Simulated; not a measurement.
# NO (doublet): correlated methods under varied settings at distance N1–O2 = 1.601 Å

What do other methods and options give for NO (doublet) at this geometry, and how long do they take?

The runs use an electronic-structure code, Gaussian basis; the settings change from run to run.

38 further runs of the same task are left out: 7 for a known fault of the program, 20 that didn't finish, 11 set aside as unsound or not needed.

### 1 What is computed

The geometry derives from a PBE0/def2-TZVP stationary point (not a proven minimum). One bond is set to the value named and the two fragments are kept rigid.

2 atoms, charge 0, spin multiplicity 2.

Atoms are counted from 1 here; the program's logs count them from 0.

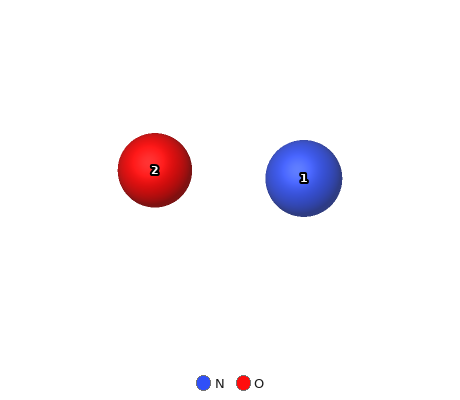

The geometry (nitrogen blue, oxygen red); atoms are numbered from 1 in the order of the file.

### 2 MRCISD+Q(relaxed)(9,5)/6-31G

File in.yaml:

```yaml
crystal:
  periodic: [false, false, false]
  atoms:
    - {symbol: N, position_ang: [0.000000, 0.000000, 0.000000]}
    - {symbol: O, position_ang: [0.000000, 0.000000, 1.601000]}
basis:
  gaussian: {orbitals: 6-31G}
magnetization: {spin_polarized: false, initial_magnetization: 1}
correlation: {method: fic_mrcisd_q_relaxed, electrons: outside_noble_gas, active_space: {window: {electrons: 9, orbitals: 5}}}
```

Launch:

```bash
$ dft run in.yaml --threads 1 --pin off --events-out ev --progress --plain --max-ram 2393MiB
```

The log of the run (excerpt; [...] marks lines left out):

```text
Functional definition: HF
  name "HF"
  cite "Fock, Z. Phys. 61, 126 (1930) doi:10.1007/BF01340294"
  parent pbe
[...]
210 factors; integrals over basis functions are off by at most 9.5e-5 eV
[...]
mean field -3510.79526632 eV, -129.0193463346 hartree, gradient 9.9e-7 eV, S^2 0.750000; 8 other end points of the search recorded, 0 dependent functions left out
reference -3510.79526632 eV, -129.0193463346 hartree; 8, 7 occupied and 10, 11 virtual orbitals, 210 factors
state -3510.79526632 eV, -129.0193463346 hartree
contracted CI cycle   1: correlation 0.00000000 eV, 0.0000000000 hartree, residual 1.98e1 eV
contracted CI cycle   2: correlation -4.91024917 eV, -0.1804483285 hartree, residual 5.64e0 eV
contracted CI cycle   3: correlation -5.61543813 eV, -0.2063635448 hartree, residual 3.44e0 eV
contracted CI cycle   4: correlation -5.91492960 eV, -0.2173696535 hartree, residual 2.08e0 eV
contracted CI cycle   5: correlation -6.03052468 eV, -0.2216176945 hartree, residual 1.26e0 eV
contracted CI cycle   6: correlation -6.07841369 eV, -0.2233775832 hartree, residual 6.90e-1 eV
contracted CI cycle   7: correlation -6.08927747 eV, -0.2237768197 hartree, residual 2.63e-1 eV
contracted CI cycle   8: correlation -6.09055684 eV, -0.2238238354 hartree, residual 1.15e-1 eV
contracted CI cycle   9: correlation -6.09078675 eV, -0.2238322847 hartree, residual 5.71e-2 eV
contracted CI cycle  10: correlation -6.09087032 eV, -0.2238353557 hartree, residual 2.87e-2 eV
[...]
contracted CI cycle   5: correlation -7.17046368 eV, -0.2635096798 hartree, residual 9.71e-1 eV
contracted CI cycle   6: correlation -7.19293356 eV, -0.2643354328 hartree, residual 4.17e-1 eV
contracted CI cycle   7: correlation -7.19708247 eV, -0.2644879024 hartree, residual 2.07e-1 eV
contracted CI cycle   8: correlation -7.19786782 eV, -0.2645167635 hartree, residual 1.07e-1 eV
contracted CI cycle   9: correlation -7.19816782 eV, -0.2645277881 hartree, residual 6.41e-2 eV
contracted CI cycle  10: correlation -7.19825207 eV, -0.2645308843 hartree, residual 2.48e-2 eV
contracted CI cycle  11: correlation -7.19826467 eV, -0.2645313476 hartree, residual 1.00e-2 eV
contracted CI cycle  12: correlation -7.19826684 eV, -0.2645314271 hartree, residual 4.97e-3 eV
contracted CI cycle  13: correlation -7.19826738 eV, -0.2645314470 hartree, residual 2.78e-3 eV
contracted CI cycle  14: correlation -7.19826754 eV, -0.2645314529 hartree, residual 1.71e-3 eV
contracted CI cycle  15: correlation -7.19826760 eV, -0.2645314553 hartree, residual 8.92e-4 eV
contracted CI cycle  16: correlation -7.19826762 eV, -0.2645314559 hartree, residual 3.72e-4 eV
contracted CI cycle  17: correlation -7.19826762 eV, -0.2645314560 hartree, residual 1.54e-4 eV
state -3510.27317489 eV, -129.0001598286 hartree; corrected -3519.39581503 eV, -129.3354106702 hartree
state -3510.27317489 eV, -129.0001598286 hartree; corrected -3519.39581503 eV, -129.3354106702 hartree
WARN: 4 active orbitals are nearly empty or full. The corrections depend on them more than the energy does, and are more stable in an active space without them
WARN: the results are in doubt because another end's mean lies 0.522 eV lower, and its corrected mean 0.990 eV higher
Total energy: -3519.39581503 eV, -129.3354106702 hartree
In doubt: another end's mean lies 0.522 eV lower, and its corrected mean 0.990 eV higher
```

Run time: 0.99 s. Hardware: 1 thread of Arm Neoverse V2, shared host.

From the report: 2 determinants; active occupations 2.00, 2.00, 2.00, 2.00, 1.00. The program marks this result as in doubt; its last lines say why.

### 3 MRCISD+Q(relaxed)(3,4)/6-31G

File in.yaml:

```yaml
crystal:
  periodic: [false, false, false]
  atoms:
    - {symbol: N, position_ang: [0.000000, 0.000000, 0.000000]}
    - {symbol: O, position_ang: [0.000000, 0.000000, 1.601000]}
basis:
  gaussian: {orbitals: 6-31G}
magnetization: {spin_polarized: false, initial_magnetization: 1}
correlation: {method: fic_mrcisd_q_relaxed, electrons: outside_noble_gas, active_space: {window: {electrons: 3, orbitals: 4}, states: [{multiplicity: 2, weights: [0.5, 1]}], root: 0}}
accuracy: high
```

Launched as before.

The log of the run (excerpt; [...] marks lines left out):

```text
Functional definition: HF
  name "HF"
  cite "Fock, Z. Phys. 61, 126 (1930) doi:10.1007/BF01340294"
  parent pbe
[...]
357 factors; integrals over basis functions are off by at most 2.7e-9 eV
[...]
mean field -3510.79535647 eV, -129.0193496476 hartree, gradient 2.3e-8 eV, S^2 0.750000; 8 other end points of the search recorded, 0 dependent functions left out
reference -3510.79535647 eV, -129.0193496476 hartree; 8, 7 occupied and 10, 11 virtual orbitals, 357 factors
state -3513.48895057 eV, -129.1183374052 hartree
state -3511.44945542 eV, -129.0433873409 hartree
contracted CI cycle   1: correlation -0.00000000 eV, -0.0000000000 hartree, residual 1.89e1 eV
contracted CI cycle   2: correlation -4.53251331 eV, -0.1665667921 hartree, residual 4.50e0 eV
contracted CI cycle   3: correlation -4.90994144 eV, -0.1804370197 hartree, residual 2.51e0 eV
[...]
contracted CI cycle  22: correlation -5.52590842 eV, -0.2030733889 hartree, residual 9.56e-6 eV
contracted CI cycle  23: correlation -5.52590842 eV, -0.2030733889 hartree, residual 4.43e-6 eV
contracted CI cycle  24: correlation -5.52590842 eV, -0.2030733889 hartree, residual 2.63e-6 eV
contracted CI cycle  25: correlation -5.52590842 eV, -0.2030733889 hartree, residual 1.41e-6 eV
contracted CI cycle  26: correlation -5.52590842 eV, -0.2030733889 hartree, residual 5.76e-7 eV
contracted CI cycle  27: correlation -5.52590842 eV, -0.2030733889 hartree, residual 2.60e-7 eV
contracted CI cycle  28: correlation -5.52590842 eV, -0.2030733889 hartree, residual 1.52e-7 eV
contracted CI cycle  29: correlation -5.52590842 eV, -0.2030733889 hartree, residual 1.06e-7 eV
contracted CI cycle  30: correlation -5.52590842 eV, -0.2030733889 hartree, residual 5.16e-8 eV
state -3511.44945542 eV, -129.0433873409 hartree; corrected -3518.53792758 eV, -129.3038838877 hartree
Total energy: -3519.12350734 eV, -129.3254035470 hartree
```

Wall time 1.1 s (1 thread of Arm Neoverse V2, shared host).

From the report: 12 determinants; active occupations (of the averaged states) 1.56, 0.87, 0.57, 0.00.

### 4 BCCD on ROHF/6-31G

File in.yaml:

```yaml
crystal:
  periodic: [false, false, false]
  atoms:
    - {symbol: N, position_ang: [0.000000, 0.000000, 0.000000]}
    - {symbol: O, position_ang: [0.000000, 0.000000, 1.601000]}
basis:
  gaussian: {orbitals: 6-31G, point_charges: [{charge: -1.00, position_ang: [4.687, -0.952, 0.801]}]}
magnetization: {spin_polarized: false, initial_magnetization: 1}
correlation: {method: bccd, electrons: valence}
scf: {lower_state_search: off}
output: {forces: true}
```

The command is unchanged.

The log of the run (excerpt; [...] marks lines left out):

```text
Functional definition: HF
  name "HF"
  cite "Fock, Z. Phys. 61, 126 (1930) doi:10.1007/BF01340294"
  parent pbe
[...]
210 factors; integrals over basis functions are off by at most 9.5e-5 eV
[...]
mean field -3510.30941975 eV, -129.0014918027 hartree, gradient 5.3e-8 eV, S^2 0.750000; 0 other end points of the search recorded, 0 dependent functions left out
2 core orbitals not correlated: weight in the atoms' cores, before any rotation towards them, 1.000 or more for the frozen orbitals, at most 0.000 for the correlated occupied ones
reference -3510.30941975 eV, -129.0014918027 hartree; 6, 5 occupied and 10, 11 virtual orbitals, 210 factors
second order -7.38288831 eV of doubles, -0.03938356 eV of singles
cycle   1  -6.13748581 eV  change     1.3e0 eV  update   3.1e-1
[...]
cycle  11  -8.26403169 eV  change   -7.1e-8 eV  update   1.4e-8
[...]
Total energy: -3518.57345144 eV, -129.3051893658 hartree
Atom 0 at     0.000000     0.000000     0.000000 Å, force     0.063118    -0.012820     5.183210 eV/Å
Atom 1 at     0.000000     0.000000     1.601000 Å, force    -0.034162     0.006939    -5.166592 eV/Å
Dipole moment:     0.033453    -0.006795    -0.134084 e Å
Checks for a lower state left out: starts, cluster_reference, orbital_swaps, neighbouring_geometries, increment
```

It took 0.81 s on 1 thread of Arm Neoverse V2, shared host.

From the report: correlation -8.2640 eV; largest double amplitude 0.24.

### 5 CCSD on UHF/pcseg-2

File in.yaml:

```yaml
crystal:
  periodic: [false, false, false]
  atoms:
    - {symbol: N, position_ang: [0.000000, 0.000000, 0.000000]}
    - {symbol: O, position_ang: [0.000000, 0.000000, 1.601000]}
basis:
  gaussian: {orbitals: pcseg-2}
magnetization: {spin_polarized: true, initial_magnetization: 1}
correlation: {method: ccsd, electrons: outside_noble_gas}
```

The command is unchanged.

The log of the run (excerpt; [...] marks lines left out):

```text
Functional definition: HF
  name "HF"
  cite "Fock, Z. Phys. 61, 126 (1930) doi:10.1007/BF01340294"
  parent pbe
[...]
371 factors; integrals over basis functions are off by at most 5.9e-4 eV
[...]
mean field -3515.74611220 eV, -129.2012865650 hartree, gradient 8.3e-6 eV, S^2 1.968399; 11 other end points of the search recorded, 0 dependent functions left out
determinant -3515.74611220 eV, -129.2012865650 hartree, with singles and doubles -3525.05523090 eV, -129.5433903672 hartree
determinant -3514.74134232 eV, -129.1643619531 hartree, with singles and doubles -3524.62914072 eV, -129.5277318422 hartree
determinant -3514.10073508 eV, -129.1408200712 hartree, with singles and doubles -3523.43210172 eV, -129.4837414700 hartree
determinant -3512.99215625 eV, -129.1000805506 hartree, with singles and doubles -3524.20595467 eV, -129.5121800415 hartree
determinant -3515.74611220 eV, -129.2012865650 hartree, with singles and doubles -3525.18552927 eV, -129.5481787439 hartree
determinant -3514.74134232 eV, -129.1643619531 hartree, with singles and doubles -3524.86045897 eV, -129.5362326310 hartree
determinant -3512.47231810 eV, -129.0809768508 hartree, with singles and doubles -3524.86636615 eV, -129.5364497157 hartree
2 core orbitals not correlated: weight in the atoms' cores, before any rotation towards them, 1.000 or more for the frozen orbitals, at most 0.000 for the correlated occupied ones
reference -3515.74611220 eV, -129.2012865650 hartree; 6, 5 occupied and 52, 53 virtual orbitals, 371 factors
second order -7.92321731 eV of doubles, -0.00000000 eV of singles
cycle   1  -9.43941524 eV  change    1.8e-6 eV  update   4.9e-6
[...]
cycle   4  -9.43939924 eV  change    4.1e-6 eV  update   1.3e-6
WARN: the results are in doubt because among natural orbitals full CI differs from the method by -0.113 eV
Total energy: -3525.18551144 eV, -129.5481780887 hartree
In doubt: among natural orbitals full CI differs from the method by -0.113 eV
```

Run time: 11 s. Hardware: 1 thread of Arm Neoverse V2, shared host.

From the report: ⟨S²⟩ of the determinant 1.968 (pure doublet: 0.75); correlation -9.4394 eV; T1 0.079; largest double amplitude 0.14. The determinant is far from a pure spin state, so its energy mixes those of several spin states (harmless only where they are near-degenerate, as at dissociation). The program marks this result as in doubt; its last lines say why.

(Part 1 of 2 ends here.)
